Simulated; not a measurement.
# Magnetic order in a calculation of SrMnPF

SrMnPF in the tetragonal space group P4/nmm. Collinear spins, PBEsol. Arrows show the moments; their direction in space is only a way to draw them. Other atoms are drawn small. Thin lines mark a cell that repeats in the calculation.

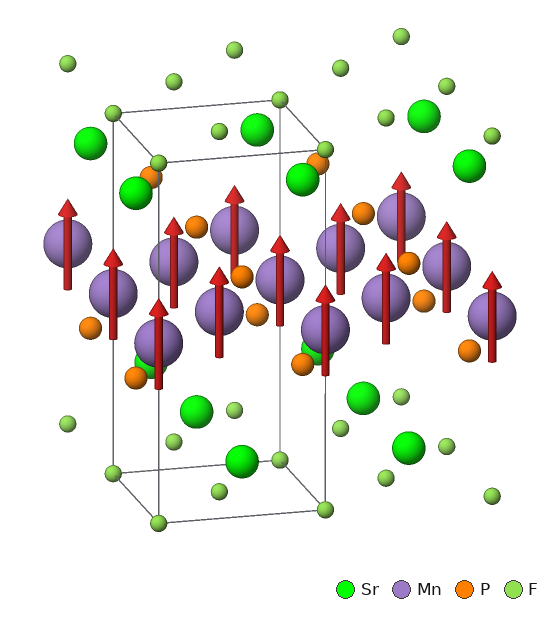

The Mn atoms carry 3.54 μB each, as the program attributes them to the atoms. All Mn moments point the same way: the order is ferromagnetic. Without a Hubbard U, PBEsol tends to make the moments of such a compound too small and may leave it a metal where the real one insulates. Whether this order is the lowest in energy takes runs of other orders to tell.

Measured cost: 34 s on 4 threads of Intel Xeon 6975P-C (Granite Rapids), shared host (SCF, PBEsol, spin-polarised, SrMnPF, 8 atoms, k-mesh 12×12×6, cutoff 420 eV).
